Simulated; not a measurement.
**Ba: single points about a listed cell**

A set of self-consistent runs on Ba under further strains and shifts, other functionals, to map its energy surface near the listed cell.

Method: DFT PBE, scalar-relativistic, plane waves, PAW.

3 further runs of the same task are left out: 1 that didn't finish, 2 set aside as unsound or not needed.

### Step 1. The starting structure

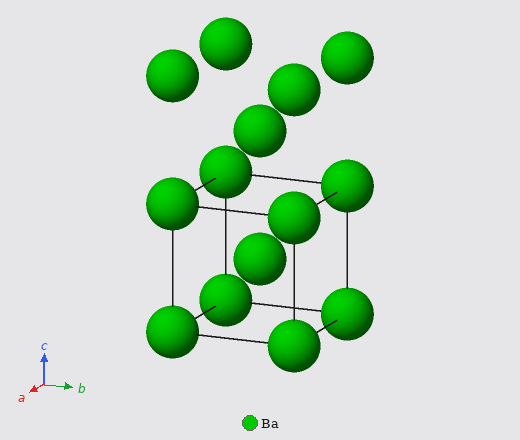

Start, viewed slightly off an axis; barium green. 1×1×2 cells are drawn. Atoms on the faces are drawn again on the opposite ones. The cell drawn here is the conventional one.

As a file:

```
CELL_PARAMETERS angstrom
-2.50000 2.50000 2.50000
2.50000 -2.50000 2.50000
2.50000 2.50000 -2.50000
ATOMIC_POSITIONS crystal
Ba 0.00000 0.00000 0.00000
```

The structure comes from the Crystallography Open Database.

### Step 2. Functional and cell changed: r2SCAN

The change: strain xx, yy, zz, yz, xz, xy = +4.2, +4.2, +4.2, +0.0, +0.0, +0.0 %.

input.yaml

```yaml
crystal:
  lattice:
    - [-2.60415, 2.60415, 2.60415]
    - [2.60415, -2.60415, 2.60415]
    - [2.60415, 2.60415, -2.60415]
  atoms:
    - { symbol: Ba, position: [0.0, 0.0, 0.0] }
basis:
  ecutwfc: 500
kpoints:
  mp_grid: { grid: [12, 12, 12] }
hamiltonian:
  xc: r2scan
scf:
  occupations: { method: gaussian, width: 0.1 }
output:
  forces: true
  stress: true
  eigenvalues: true
```

Command:

```sh
$ dft run input.yaml --threads 1 --pin off --max-ram 1331MiB --backend cpu --events-out ev --progress --plain --runs-dir out
```

The log of the run, cut to the lines that bear on the results:

```text
Warning: RAYON_NUM_THREADS=1 ignored (pool sized by the plan → 1); use --threads N
[...]
Pseudopotentials: kind: paw
Pseudopotential: Ba, paw, valence charge 10, recommended cutoff 500 eV (meta_gga), Ba.paw
Functional definition: r2SCAN
[...]
Crystal: 1 atoms, lattice volume = 70.641 Å³
Basis set: ecut = 500 eV, 1865 PW (Γ), exchange–correlation on 144×144×144 points (64 copies of the dense FFT grid, shifted against one another)
Bands: 9, of which v1, the nominal top of the filled ones, is band 5 counted from 1 (4 counted from 0)
Symmetry: 48 space group operations
Space group: Im-3m (ITA 229), of the structure as read, at distance tolerance 4.1e-5 Å
k-points: 72 of 1728
[...]
SCF iter   1: F=—  HF=-5964.417203 eV  |F-HF|=—  |Δ(HF+E_count)|=         —  Δρ=2.72e-3  dr2=9.76e-3  dr2_τ=9.50e-4  ethr=1.77e-3  ⟨swp⟩=7.3  Hψ=6235  notcnv=0
[...]
SCF iter   6: F=-5964.451857 eV  HF=-5964.451857 eV  |F-HF|=4.23e-8  |Δ(HF+E_count)|=   7.74e-7  Δρ=7.66e-6  dr2=5.21e-8  dr2_τ=1.19e-9  ethr=1.00e-9  ⟨swp⟩=6.9  Hψ=4180  notcnv=0
[...]
SCF converged after 6 iterations
Free energy (F): -5964.451857 eV
[...]
E sigma→0 (E₀):  -5964.449221 eV
Entropy (-TS):   -0.005273 eV (-5.273 meV/atom)
Fermi energy:    5.080347 eV
[...]
--- Forces (eV/Å), atoms counted from 1 ---
  atom   1  Ba     0.00000000     0.00000000    -0.00000000
[...]
--- Stress (GPa, compression-positive) ---
       -0.596586      -0.000000       0.000000
       -0.000000      -0.596586       0.000000
        0.000000      -0.000000      -0.596586
  P = ⅓ Tr σ = -0.5966 GPa (-5.966 kbar)
--- Band table (eV; the first three rows and the last of 72) ---
  k-point 0: bands = ["-25.0130", "-9.6133", "-9.6133", "-9.6133", "2.2812", "7.0908", "7.0908", "7.0908", "8.3155"]
[...]
```

Run time: 9.8 s. Hardware: 1 thread of an Arm CPU, shared host; peak memory 0.56 GiB.

### Step 3. A further run, with the input changed

Edit input.yaml of step 2 so:

```diff
@@ -8,3 +8,3 @@
 basis:
-  ecutwfc: 500
+  ecutwfc: "520 ev"
 kpoints:
@@ -15,5 +15,6 @@
   occupations: { method: gaussian, width: 0.1 }
+  max_iter: 75
 output:
   forces: true
+  eigenvalues: true
   stress: true
-  eigenvalues: true
```

Command:

```sh
$ dft run input.yaml --threads 1 --pin off --max-ram 1331MiB --backend cpu --events-out ev --progress --plain --runs-dir out
```

The log of the run:

```text
Error: YAML parse error: error: line 9 column 12: unknown unit factor `ev` — a unit is read by its exact case: `eV` is a unit here, `ev` is not
  --> <input>:9:12
   |
 7 |     - { symbol: Ba, position: [0.0, 0.0, 0.0] }
 8 | basis:
 9 |   ecutwfc: "520 ev"
   |            ^ unknown unit factor `ev` — a unit is read by its exact case: `eV` is a unit here, `ev` is not
10 | kpoints:
11 |   mp_grid: { grid: [12, 12, 12] }
   |
```

It took 0.01 s on 1 thread, shared host; peak memory 0.05 GiB.

### Step 4. Reading the log

The run ended at the input check. Its message: «line 9 column 12: unknown unit factor `ev` — a unit is read by its exact case: `eV` is a unit here, `ev` is not»

The suspect setting: basis.ecutwfc is 520 ev. A slip in the unit of the value.

The cure: set basis.ecutwfc to 500.

### Step 5. A change within a subgroup

The change: strain xx, yy, zz, yz, xz, xy = +0.4, +0.4, +0.4, -6.0, +6.0, -6.0 %.

input.yaml

```yaml
crystal:
  lattice:
    - [-2.509425, 2.509425, 2.209425]
    - [2.809425, -2.809425, 2.809425]
    - [2.209425, 2.509425, -2.509425]
  atoms:
    - { symbol: Ba, position: [0.0, 0.0, 0.0] }
basis:
  ecutwfc: 420
kpoints:
  mp_grid: { grid: [12, 12, 12] }
hamiltonian:
  xc: pbe
scf:
  occupations: { method: gaussian, width: 0.1 }
output:
  forces: true
  stress: true
  eigenvalues: true
```

Command:

```sh
$ dft run input.yaml --threads 1 --pin off --max-ram 1331MiB --backend cpu --events-out ev --progress --plain --runs-dir out
```

The log of the run, cut to the lines that bear on the results:

```text
Warning: RAYON_NUM_THREADS=1 ignored (pool sized by the plan → 1); use --threads N
[...]
[... 1 set-up line as earlier in the session ...]
Pseudopotential: Ba, paw, valence charge 10, recommended cutoff 420 eV (normal), Ba.paw
Functional definition: PBE
[...]
Crystal: 1 atoms, lattice volume = 62.559 Å³
Basis set: ecut = 420 eV, 1211 PW (Γ), exchange–correlation on 60×72×60 points (8 copies of the dense FFT grid, shifted against one another)
Bands: 9, of which v1, the nominal top of the filled ones, is band 5 counted from 1 (4 counted from 0)
Symmetry: 12 space group operations
Space group: R-3m (ITA 166), of the structure as read, at distance tolerance 4.0e-5 Å
k-points: 189 of 1728
[...]
SCF iter   1: F=—  HF=-5949.477619 eV  |F-HF|=—  |Δ(HF+E_count)|=         —  Δρ=1.21e-3  dr2=1.38e-3  ethr=1.77e-3  ⟨swp⟩=7.7  Hψ=16991  notcnv=0
[...]
SCF iter   6: F=-5949.477725 eV  HF=-5949.477725 eV  |F-HF|=3.54e-9  |Δ(HF+E_count)|=   7.82e-8  Δρ=2.00e-6  dr2=3.00e-9  ethr=1.00e-9  ⟨swp⟩=5.2  Hψ=9621  notcnv=0
[...]
SCF converged after 6 iterations
Free energy (F): -5949.477725 eV
[...]
E sigma→0 (E₀):  -5949.474740 eV
Entropy (-TS):   -0.005971 eV (-5.971 meV/atom)
Fermi energy:    5.868221 eV
[...]
--- Forces (eV/Å), atoms counted from 1 ---
  atom   1  Ba     0.00000000    -0.00000000    -0.00000000
[...]
--- Stress (GPa, compression-positive) ---
        0.132679       0.812020      -0.812020
        0.812020       0.132679       0.812020
       -0.812020       0.812020       0.132679
  P = ⅓ Tr σ = 0.1327 GPa (1.327 kbar)
--- Band table (eV; the first three rows and the last of 189) ---
  k-point 0: bands = ["-23.0283", "-7.9982", "-7.9359", "-7.9359", "3.1606", "7.1002", "7.1002", "8.5932", "9.4418"]
[...]
```

It took 8 s on 1 thread of an Arm CPU, shared host; peak memory 0.39 GiB.

### Step 6. Changing settings: occupations.method methfessel_paxton, occupations.width 0.005

Edit input.yaml of step 5 so:

```diff
@@ -14,6 +14,6 @@
 scf:
-  occupations: { method: gaussian, width: 0.1 }
+  occupations: { method: methfessel_paxton, width: 0.005 }
 output:
   forces: true
+  eigenvalues: true
   stress: true
-  eigenvalues: true
```

Command:

```sh
$ dft run input.yaml --threads 1 --pin off --max-ram 1331MiB --backend cpu --events-out ev --progress --plain --runs-dir out
```

The log of the run, cut to the lines that bear on the results:

```text
Warning: RAYON_NUM_THREADS=1 ignored (pool sized by the plan → 1); use --threads N
[...]
[... 3 set-up lines as earlier in the session ...]
[...]
Crystal: 1 atoms, lattice volume = 62.559 Å³
Basis set: ecut = 420 eV, 1211 PW (Γ), exchange–correlation on 60×72×60 points (8 copies of the dense FFT grid, shifted against one another)
Bands: 9, of which v1, the nominal top of the filled ones, is band 5 counted from 1 (4 counted from 0)
[... 2 set-up lines as earlier in the session ...]
k-points: 189 of 1728
[...]
SCF iter   1: F=—  HF=-5949.474403 eV  |F-HF|=—  |Δ(HF+E_count)|=         —  Δρ=1.23e-3  dr2=1.49e-3  ethr=1.77e-3  ⟨swp⟩=9.0  Hψ=18432  notcnv=0
[...]
SCF iter   5: F=-5949.474681 eV  HF=-5949.474681 eV  |F-HF|=2.62e-9  |Δ(HF+E_count)|=   1.40e-7  S|Δr|=    0.00e0  Δρ=2.08e-6  dr2=2.71e-9  ethr=1.00e-9  ⟨swp⟩=6.1  Hψ=9503  notcnv=0
[...]
SCF converged after 5 iterations
Stability not checked: this state was not tested for a lower state beside it, because cold or Methfessel-Paxton smearing, or corrected tetrahedra, fill the levels in a way that the test cannot read (fill_not_monotonic; see scf.lower_state_search)
Free energy (F): -5949.474681 eV
[...]
E sigma→0 (E₀):  -5949.474679 eV
Entropy (-TS):   -0.000006 eV (-0.006 meV/atom)
Fermi energy:    5.870277 eV
[...]
--- Forces (eV/Å), atoms counted from 1 ---
  atom   1  Ba     0.00000000    -0.00000000    -0.00000000
[...]
--- Stress (GPa, compression-positive) ---
        0.137119       0.779675      -0.779675
        0.779675       0.137119       0.779675
       -0.779675       0.779675       0.137119
  P = ⅓ Tr σ = 0.1371 GPa (1.371 kbar)
--- Band table (eV; the first three rows and the last of 189) ---
  k-point 0: bands = ["-23.0293", "-7.9991", "-7.9369", "-7.9369", "3.1606", "7.1002", "7.1002", "8.5927", "9.4412"]
[...]
```

Run time: 8.2 s. Hardware: 1 thread of an Arm CPU, shared host; peak memory 0.39 GiB.

```tsv
run	ending	energy change	pressure (GPa)	gap (eV)	force (eV/Å)	cycles	time
step 5	converged	0	0.1	0.00	0.00	6	8 s
variant	converged	+0.1 meV/atom (σ→0)	0.1	0.00	0.00	5	8.2 s
```

Changing the smearing leaves the energy as it was (+0.1 meV/atom). Cost: 5 SCF cycles against 6.

### Step 7. A change within a subgroup

The change: strain xx, yy, zz, yz, xz, xy = -3.0, +0.7, -1.5, +0.0, +1.8, +0.0 %.

input.yaml

```yaml
crystal:
  lattice:
    - [-2.3799, 2.518025, 2.418]
    - [2.46805, -2.518025, 2.50615]
    - [2.3799, 2.518025, -2.418]
  atoms:
    - { symbol: Ba, position: [0.0, 0.0, 0.0] }
basis:
  ecutwfc: 420
kpoints:
  mp_grid: { grid: [10, 10, 10] }
hamiltonian:
  xc: pbe
scf:
  occupations: { method: gaussian, width: 0.1 }
output:
  forces: true
  stress: true
  eigenvalues: true
  write_density: true
  write_potential: true
  elf: true
  volumetric_format: npy
```

Command:

```sh
$ dft run input.yaml --threads 1 --pin off --max-ram 1331MiB --backend cpu --events-out ev --progress --plain --runs-dir out
```

The log of the run, cut to the lines that bear on the results:

```text
Warning: RAYON_NUM_THREADS=1 ignored (pool sized by the plan → 1); use --threads N
[...]
[... 3 set-up lines as earlier in the session ...]
[...]
Crystal: 1 atoms, lattice volume = 60.091 Å³
Basis set: ecut = 420 eV, 1167 PW (Γ), exchange–correlation on 60×60×60 points (8 copies of the dense FFT grid, shifted against one another)
Bands: 9, of which v1, the nominal top of the filled ones, is band 5 counted from 1 (4 counted from 0)
Symmetry: 4 space group operations
Space group: C2/m (ITA 12), of the structure as read, at distance tolerance 3.9e-5 Å
k-points: 282 of 1000
[...]
SCF iter   1: F=—  HF=-5949.534281 eV  |F-HF|=—  |Δ(HF+E_count)|=         —  Δρ=1.11e-3  dr2=1.08e-3  ethr=1.77e-3  ⟨swp⟩=7.7  Hψ=25490  notcnv=0
[...]
SCF iter   6: F=-5949.534427 eV  HF=-5949.534427 eV  |F-HF|=1.05e-9  |Δ(HF+E_count)|=   1.63e-8  Δρ=1.73e-6  dr2=2.34e-9  ethr=6.54e-10  ⟨swp⟩=6.3  Hψ=15387  notcnv=0
[...]
SCF converged after 6 iterations
Free energy (F): -5949.534427 eV
[...]
E sigma→0 (E₀):  -5949.530797 eV
Entropy (-TS):   -0.007261 eV (-7.261 meV/atom)
Fermi energy:    6.176716 eV
[...]
--- Forces (eV/Å), atoms counted from 1 ---
  atom   1  Ba     0.00000000     0.00000000     0.00000000
[...]
--- Stress (GPa, compression-positive) ---
        0.573215       0.000000      -0.367316
        0.000000       0.410475      -0.000000
       -0.367316      -0.000000       0.481651
  P = ⅓ Tr σ = 0.4884 GPa (4.884 kbar)
--- Band table (eV; the first three rows and the last of 282) ---
  k-point 0: bands = ["-22.5933", "-7.5283", "-7.5148", "-7.5022", "3.4360", "7.8842", "8.1766", "8.1930", "9.4004"]
[...]
```

It took 14 s on 1 thread of an Arm CPU, shared host; peak memory 0.42 GiB.

The maps below are laid out on this run's own conventional cell (a, b, c = 6.785, 5.036, 4.849 Å).

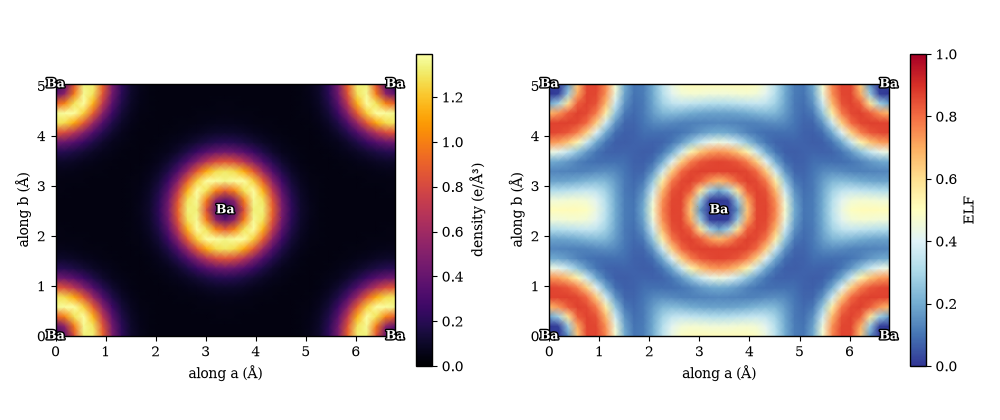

Density (left) and ELF (right) in a lattice plane of the grid's cell (edges 6.79 and 5.04 Å, at 0.000 of the third edge), which holds Ba. Only atoms in the plane are labelled. Both are smooth fields of the valence electrons: close to the nuclei they are not physical.

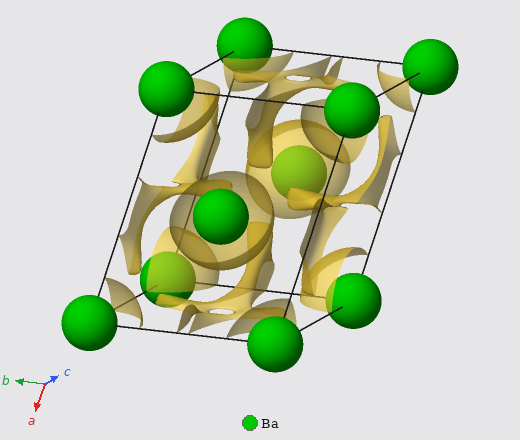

Surface of ELF = 0.47, drawn in one cell.

Outside the cores ELF peaks at 0.53 between the atoms, 2.7 Å from Ba.

### Step 8. A run with other settings

Edit input.yaml of step 7 so:

```diff
@@ -15,9 +15,7 @@
   occupations: { method: gaussian, width: 0.1 }
+  max_iter: 100
 output:
   forces: true
+  eigenvalues: true
   stress: true
-  eigenvalues: true
-  write_density: true
-  write_potential: true
-  elf: true
-  volumetric_format: npy
+total_charge: 4
```

Command:

```sh
$ dft run input.yaml --threads 1 --pin off --max-ram 1331MiB --backend cpu --events-out ev --progress --plain --runs-dir out
```

The log of the run, cut to the lines that bear on the results:

```text
Warning: RAYON_NUM_THREADS=1 ignored (pool sized by the plan → 1); use --threads N
[...]
[... 3 set-up lines as earlier in the session ...]
[...]
Crystal: 1 atoms, lattice volume = 60.091 Å³
Basis set: ecut = 420 eV, 1167 PW (Γ), exchange–correlation on 60×60×60 points (8 copies of the dense FFT grid, shifted against one another)
Bands: 7, of which v1, the nominal top of the filled ones, is band 3 counted from 1 (2 counted from 0)
[... 2 set-up lines as earlier in the session ...]
k-points: 282 of 1000
[...]
SCF iter   1: F=—  HF=-5949.907580 eV  |F-HF|=—  |Δ(HF+E_count)|=         —  Δρ=9.80e-2  dr2=9.72e0  ethr=1.77e-3  ⟨swp⟩=11.5  Hψ=35035  notcnv=0
[...]
SCF iter  15: F=-5944.191294 eV  HF=-5944.191294 eV  |F-HF|=7.73e-9  |Δ(HF+E_count)|=   1.08e-8  Δρ=6.39e-6  dr2=1.87e-8  ethr=1.67e-9  ⟨swp⟩=10.7  Hψ=26519  notcnv=0
the search or the solves at the SCF's close seem to have found levels that the self-consistency loop had missed (the run counts 1). By its estimate they hold under 1e-12 electrons; where the run keeps them, the occupations were computed again with them
[...]
SCF converged after 15 iterations
Free energy (F): -5944.191294 eV
[...]
E sigma→0 (E₀):  -5944.134466 eV
Entropy (-TS):   -0.113657 eV (-113.657 meV/atom)
Fermi energy:    -11.392302 eV
[...]
--- Forces (eV/Å), atoms counted from 1 ---
  atom   1  Ba     0.00000000     0.00000000     0.00000000
[...]
--- Stress (GPa, compression-positive) ---
       17.416867       0.000000      -1.221978
        0.000000      17.020250       0.000000
       -1.221980       0.000000      17.118823
  P = ⅓ Tr σ = 17.1853 GPa (171.853 kbar)
--- Band table (eV; the first three rows and the last of 282) ---
  k-point 0: bands = ["-27.4496", "-11.3498", "-11.3410", "-11.3356", "6.7010", "6.7406", "6.7449"]
[...]
```

Wall time 27 s (1 thread of an Arm CPU, shared host); peak memory 0.42 GiB.

### Step 9. A look at that input

The program finished normally. It gives a pressure of 17 GPa, far from the sound run.

In the input, total_charge is 4. The net charge is not the one intended, so the run treats another number of electrons.

To undo it: delete total_charge (the default then holds).

```tsv
run	ending	energy change	pressure (GPa)	gap (eV)	force (eV/Å)	cycles	time
step 7	converged	-	0.5	0.00	0.00	6	14 s
altered	converged	not comparable	17.2	0.00	0.00	15	27 s
```

Total energies don't compare across a change of charge; the pressure goes from 0.5 to 17.2 GPa. A charged periodic cell is neutralised by a uniform background, so its energy and pressure also depend on the cell's size.

### Step 10. A distortion that keeps the symmetry

The change: strain xx, yy, zz, yz, xz, xy = +0.9, +0.9, +0.9, +0.0, +0.0, +0.0 %.

Edit input.yaml of step 7 so:

```diff
@@ -2,5 +2,5 @@
   lattice:
-    - [-2.3799, 2.518025, 2.418]
-    - [2.46805, -2.518025, 2.50615]
-    - [2.3799, 2.518025, -2.418]
+    - [-2.5213, 2.5213, 2.5213]
+    - [2.5213, -2.5213, 2.5213]
+    - [2.5213, 2.5213, -2.5213]
   atoms:
@@ -10,3 +10,3 @@
 kpoints:
-  mp_grid: { grid: [10, 10, 10] }
+  mp_grid: { grid: [12, 12, 12] }
 hamiltonian:
```

Command:

```sh
$ dft run input.yaml --threads 1 --pin off --max-ram 1331MiB --backend cpu --events-out ev --progress --plain --runs-dir out
```

The log of the run, cut to the lines that bear on the results:

```text
Warning: RAYON_NUM_THREADS=1 ignored (pool sized by the plan → 1); use --threads N
[...]
[... 3 set-up lines as earlier in the session ...]
[...]
Crystal: 1 atoms, lattice volume = 64.111 Å³
Basis set: ecut = 420 eV, 1253 PW (Γ), exchange–correlation on 60×60×60 points (8 copies of the dense FFT grid, shifted against one another)
Bands: 9, of which v1, the nominal top of the filled ones, is band 5 counted from 1 (4 counted from 0)
[... 1 set-up line as earlier in the session ...]
Space group: Im-3m (ITA 229), of the structure as read, at distance tolerance 4.0e-5 Å
k-points: 72 of 1728
[...]
SCF iter   1: F=—  HF=-5949.542817 eV  |F-HF|=—  |Δ(HF+E_count)|=         —  Δρ=9.69e-4  dr2=9.31e-4  ethr=1.77e-3  ⟨swp⟩=7.6  Hψ=6370  notcnv=0
[...]
SCF iter   6: F=-5949.542819 eV  HF=-5949.542819 eV  |F-HF|=1.42e-9  |Δ(HF+E_count)|=   2.26e-8  Δρ=1.31e-6  dr2=1.22e-9  ethr=2.69e-10  ⟨swp⟩=6.3  Hψ=3810  notcnv=0
[...]
SCF converged after 6 iterations
Free energy (F): -5949.542819 eV
[...]
E sigma→0 (E₀):  -5949.539633 eV
Entropy (-TS):   -0.006371 eV (-6.371 meV/atom)
Fermi energy:    5.698991 eV
[...]
--- Forces (eV/Å), atoms counted from 1 ---
  atom   1  Ba     0.00000000    -0.00000000     0.00000000
[...]
--- Stress (GPa, compression-positive) ---
       -0.110453       0.000000       0.000000
        0.000000      -0.110453       0.000000
        0.000000       0.000000      -0.110453
  P = ⅓ Tr σ = -0.1105 GPa (-1.105 kbar)
--- Band table (eV; the first three rows and the last of 72) ---
  k-point 0: bands = ["-23.1940", "-8.1548", "-8.1548", "-8.1548", "2.9721", "7.5218", "7.5218", "7.5218", "8.8992"]
[...]
```

Run time: 4 s. Hardware: 1 thread of an Arm CPU, shared host; peak memory 0.32 GiB.

Axes a, b and c in the maps are those of this run's conventional cell (a, b, c = 5.043, 5.043, 5.043 Å).

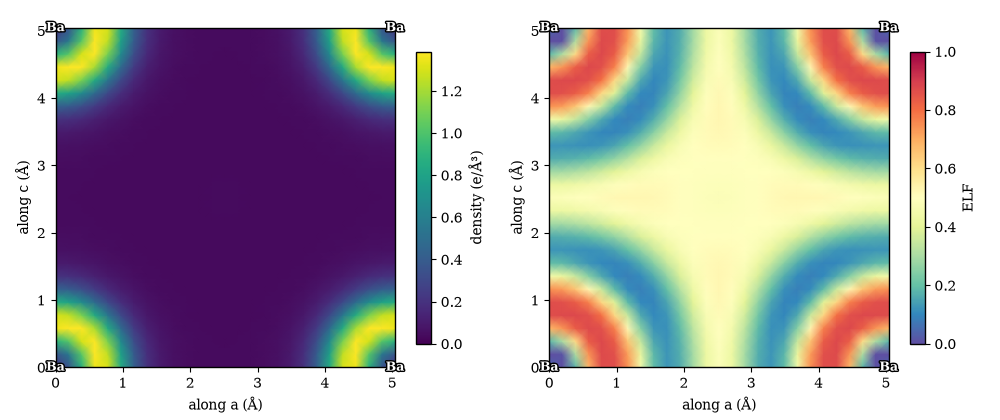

Density (left) and ELF (right) in a lattice plane of the grid's cell (edges 5.04 and 5.04 Å, at 0.000 of the third edge), which holds Ba. Only atoms in the plane are labelled. Both are smooth fields of the valence electrons: close to the nuclei they are not physical.

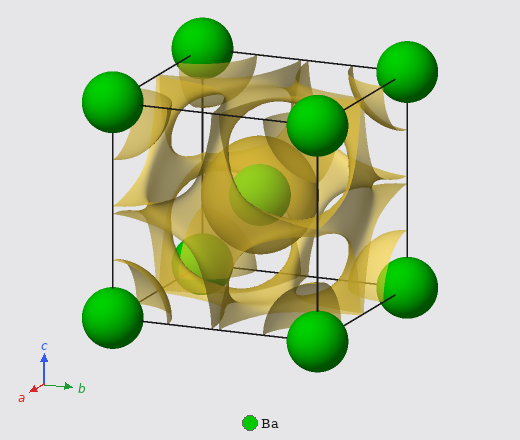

Surface of ELF = 0.47, drawn in one cell.

Maxima of ELF outside the ion cores: 0.53 between the atoms, 2.8 Å from Ba.

(Continued in part 2 of 2.)
